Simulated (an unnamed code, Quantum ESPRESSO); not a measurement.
# SrO (Fm-3m): phonons by linear response, part 3 of 4

Wanted: phonon bands, density of states and zone-centre response of SrO (Fm-3m).

Quantum ESPRESSO 7.5; DFT LDA, scalar-relativistic, plane waves, GBRV ultrasoft pseudopotentials.

So far, highest frequency (cm⁻¹): step 7 (dispersion) 474. The relaxed cell has a = 5.065 Å (conventional setting).

The database entry behind the starting cell differs from later determinations by our own check (about 0.5 % short), so it need not match the best structure at ambient conditions.

## 10. Sum rules set otherwise (asr no)

Without the rule the raw error of the acoustic modes shows.

Input file dynmat.in:

```
&input
   fildyn = 'x.dyn1'
   asr = 'no'
   fileig = 'dynmat.eig'
   lperm = .true.
/
```

Run with:

```bash
> dynmat.x -in dynmat.in > dynmat.out
```

Numbers of over 12 decimals in the logs are rounded to 6 here.

The log of the run:

```text
[banner, memory and clock lines left out]
Program DYNMAT v.7.5

     Reading Dynamical Matrix from file x.dyn1
     ...Force constants read
     ...epsilon and Z* read
     A direction for q was not specified:TO-LO splitting will be absent

     Polarizability (A^3 units)
     multiply by 0.510787 for Clausius-Mossotti correction
         7.428863    0.000000    0.000000
         0.000000    7.428863   -0.000000
         0.000000   -0.000000    7.428863

     IR activities are in (D/A)^2/amu units

# mode   [cm-1]    [THz]      IR
    1     -6.61   -0.1981    0.0000
    2     -6.61   -0.1981    0.0000
    3     -6.61   -0.1981    0.0000
    4    217.58    6.5229   10.4495
    5    217.58    6.5229   10.4495
    6    217.58    6.5229   10.4495

Electronic dielectric permittivity tensor (relative, adimensional)
         3.873293    0.000000    0.000000
         0.000000    3.873293   -0.000000
         0.000000   -0.000000    3.873293

 ... with zone-center polar mode contributions
        18.362941    0.000000    0.000000
         0.000000   18.362941    0.000000
         0.000000    0.000000   18.362941
```

This step gave:

- highest optical zone-centre mode (no LO-TO term): 217.6 cm⁻¹
- lowest optical zone-centre mode: 217.6 cm⁻¹
- mean static dielectric constant: 18.36

Zone-centre frequencies as printed; negative means imaginary. Modes:

| mode | frequency (cm⁻¹) |
| --- | --- |
| 1 | -6.61 |
| 2 | -6.61 |
| 3 | -6.61 |
| 4 | 217.6 |
| 5 | 217.6 |
| 6 | 217.6 |

Against the first rule no mode moves by more than 6.7 cm⁻¹.

## 11. Sum rules set otherwise: a sum rule for molecules or wires on a crystal

This rule also removes rotations, which suits wires and not a crystal; it is tried to see the harm.

Input file dynmat.in:

```
&input
   fildyn = 'x.dyn1'
   asr = 'one-dim'
   fileig = 'dynmat.eig'
   lperm = .true.
/
```

Run with:

```bash
> dynmat.x -in dynmat.in > dynmat.out
```

The log of the run:

```text
[banner, memory and clock lines left out]
Program DYNMAT v.7.5

     Reading Dynamical Matrix from file x.dyn1
     ...Force constants read
     ...epsilon and Z* read
asr rotation axis in 1D system=    3
     Acoustic Sum Rule: || Z*(ASR) - Z*(orig)|| =    3.499486E+00
     Acoustic Sum Rule: ||dyn(ASR) - dyn(orig)||=    9.695564E-02
     A direction for q was not specified:TO-LO splitting will be absent

     Polarizability (A^3 units)
     multiply by 0.510787 for Clausius-Mossotti correction
         7.428863    0.000000    0.000000
         0.000000    7.428863   -0.000000
         0.000000   -0.000000    7.428863

     IR activities are in (D/A)^2/amu units

# mode   [cm-1]    [THz]      IR
    1     -0.00   -0.0000    0.0000
    2      0.00    0.0000    0.0000
    3      0.00    0.0000    0.0000
    4      0.00    0.0000    0.0000
    5    217.59    6.5231   10.4422
    6    217.59    6.5231   10.4422

Electronic dielectric permittivity tensor (relative, adimensional)
         3.873293    0.000000    0.000000
         0.000000    3.873293   -0.000000
         0.000000   -0.000000    3.873293

 ... with zone-center polar mode contributions
        11.112625   -7.239333    0.000000
        -7.239333   11.112625    0.000000
         0.000000    0.000000   18.351958
```

The program raised no error, yet the settings are not those of a careful run.

The fault: a sum rule for molecules or wires on a crystal; 1 optical mode is projected out to zero frequency, as if it were a rotation, and the static dielectric tensor is spoilt.

For a crystal the rule has to be 'simple' or 'crystal'.

Zone-centre frequencies as printed; negative means imaginary. Modes:

| mode | frequency (cm⁻¹) |
| --- | --- |
| 1 | 0 |
| 2 | 0 |
| 3 | 0 |
| 4 | 0 |
| 5 | 217.6 |
| 6 | 217.6 |

## 12. Modes along a direction of q (1 0 0)

A longitudinal polar mode sets up a macroscopic field that stiffens it; the term hangs on the direction from which q goes to zero.

Input file dynmat.in:

```
&input
   fildyn = 'x.dyn1'
   asr = 'simple'
   fileig = 'dynmat.eig'
   q(1) = 1.0
   q(2) = 0.0
   q(3) = 0.0
/
```

Run with:

```bash
> dynmat.x -in dynmat.in > dynmat.out
```

The log of the run:

```text
[banner, memory and clock lines left out]
Program DYNMAT v.7.5

     Reading Dynamical Matrix from file x.dyn1
     ...Force constants read
     ...epsilon and Z* read

     Polarizability (A^3 units)
     multiply by 0.510787 for Clausius-Mossotti correction
         7.428863    0.000000    0.000000
         0.000000    7.428863   -0.000000
         0.000000   -0.000000    7.428863

     IR activities are in (D/A)^2/amu units

# mode   [cm-1]    [THz]      IR
    1      0.00    0.0000    0.0000
    2      0.00    0.0000    0.0000
    3      0.00    0.0000    0.0000
    4    217.78    6.5288   10.4422
    5    217.78    6.5288   10.4422
    6    473.71   14.2015   10.4422
```

Read from the output:

| Item | Value |
| --- | --- |
| highest mode moved by the LO-TO term | 473.7 cm⁻¹ |

Zone-centre frequencies as printed; negative means imaginary. Modes:

| mode | frequency (cm⁻¹) |
| --- | --- |
| 1 | 0 |
| 2 | 0 |
| 3 | 0 |
| 4 | 217.8 |
| 5 | 217.8 |
| 6 | 473.7 |

The field moves one mode, from 218 to 474 cm⁻¹; the others stay.

## 13. The dispersion under another sum rule (asr all)

The sum rule corrects the force constants themselves, so it can shift branches at any wavevector, low ones most.

Input file matdyn.in:

```
&input
   asr = 'all'
   flfrc = 'x.fc'
   flfrq = 'x.freq'
   flvec = 'x.modes'
   q_in_band_form = .true.
   q_in_cryst_coord = .true.
/
8
  0.0000000   0.0000000   0.0000000   8  ! GAMMA
 -0.0000000   0.5000000   0.5000000   8  ! X
 -0.0000000   0.6250000   0.3750000   1  ! U
 -0.3750000   0.3750000  -0.0000000   8  ! K
  0.0000000   0.0000000   0.0000000   8  ! GAMMA
 -0.0000000   0.5000000  -0.0000000   8  ! L
 -0.2500000   0.5000000   0.2500000   8  ! W
 -0.0000000   0.5000000   0.5000000   1  ! X
```

Run with:

```bash
> matdyn.x -in matdyn.in > matdyn.out
```

The log of the run:

```text
[banner, memory and clock lines left out]
Program MATDYN v.7.5

 mass for atomic type   1 not given; uses mass from file x.fc
 mass for atomic type   2 not given; uses mass from file x.fc

     WARNING: To use asr = 'all' for infrared-active solids, i.e., solids with nonzero
     Born effective charge, one must set read_lr = .true. in the matdyn.x input. Also,
     the flfrc file must have been constructed with write_lr = .true. in the q2r.x input.
     If the system is infrared inactive and you have nonzero Born effective charge due to
     numerical noise, you can ignore this warning.

 Norm of the difference between old and new effective charges:    1.3785e-16

 Huang before:    1   1   1   2,   residual stress:  -0.000000
 Huang before:    1   1   1   3,   residual stress:  -0.000000
 Huang before:    1   1   2   2,   residual stress:  -0.000000
 Huang before:    1   1   2   3,   residual stress:  -1e-16
 Huang before:    1   1   3   3,   residual stress:  -0.000000
 Huang before:    1   2   1   3,   residual stress:   0.000000
 Huang before:    1   2   2   2,   residual stress:  -0.000000
 Huang before:    1   2   2   3,   residual stress:  -0.000000
 Huang before:    1   2   3   3,   residual stress:  -1e-16
 Huang before:    1   3   2   2,   residual stress:  -1e-16
 Huang before:    1   3   2   3,   residual stress:  -0.000000
 Huang before:    1   3   3   3,   residual stress:   0.000000
 Huang before:    2   2   2   3,   residual stress:   0.000000
 Huang before:    2   2   3   3,   residual stress:  -0.000000
 Huang before:    2   3   3   3,   residual stress:  -0.000000

 Norm of the difference between old and new force-constants:   4.07189e-05

   You are using asr="all", please consider citing C. Lin, S. Ponc\'e and N. Marzari, npj Comput Mater 8, 236 (2022).
```

At the labelled points the branches move by no more than 0.3 cm⁻¹. The log warns that this rule wants the long-range part of the force constants stored apart (write_lr, read_lr) in a polar crystal, which was not done.

## 14. A changed mass

Force constants don't depend on the masses, so an isotope effect costs no new response.

Input file matdyn.in:

```
&input
   asr = 'simple'
   flfrc = 'x.fc'
   flfrq = 'x.freq'
   flvec = 'x.modes'
   q_in_band_form = .true.
   q_in_cryst_coord = .true.
   amass(1) = 87.62
   amass(2) = 31.998
/
8
  0.0000000   0.0000000   0.0000000   8  ! GAMMA
 -0.0000000   0.5000000   0.5000000   8  ! X
 -0.0000000   0.6250000   0.3750000   1  ! U
 -0.3750000   0.3750000  -0.0000000   8  ! K
  0.0000000   0.0000000   0.0000000   8  ! GAMMA
 -0.0000000   0.5000000  -0.0000000   8  ! L
 -0.2500000   0.5000000   0.2500000   8  ! W
 -0.0000000   0.5000000   0.5000000   1  ! X
```

Run with:

```bash
> matdyn.x -in matdyn.in > matdyn.out
```

The log of the run:

```text
[banner, memory and clock lines left out]
Program MATDYN v.7.5
```

Matdyn.x, sum rule simple. The phonon branches at the labelled points (cm⁻¹):

| point | branch 1 | branch 2 | branch 3 | branch 4 | branch 5 | branch 6 |
| --- | --- | --- | --- | --- | --- | --- |
| Γ | 0 | 0 | 0 | 166 | 166 | 360 |
| X | 120 | 120 | 181 | 181 | 194 | 225 |
| U | 126 | 172 | 184 | 189 | 213 | 237 |
| jump to K | 126 | 172 | 184 | 189 | 213 | 237 |
| Γ | 0 | 0 | 0 | 166 | 166 | 360 |
| L | 111 | 111 | 203 | 203 | 235 | 310 |
| W | 152 | 171 | 171 | 202 | 202 | 232 |
| X | 120 | 120 | 181 | 181 | 194 | 225 |

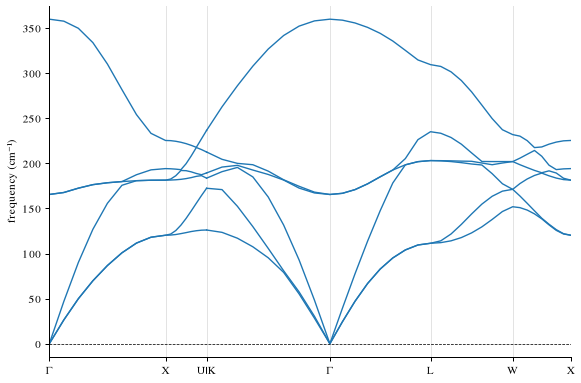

Phonon branches along the path.

The top of the path falls from 474 to 360 cm⁻¹, a ratio of 0.76; a mode of that atom alone would give 0.71.

(Part 3 of 4 ends here.)

[Host names and launcher messages were left out of these logs when they were recorded.]

[Logs are printed without paths, hosts, clocks, repeated set-up lines and the standing remarks that a program may print on its own settings, such as how far it seeks lower states.]

[Hosts, paths, dates, database ids (printed as entryN), source tags and the programs' standing remarks are cut or masked in the printed files.]
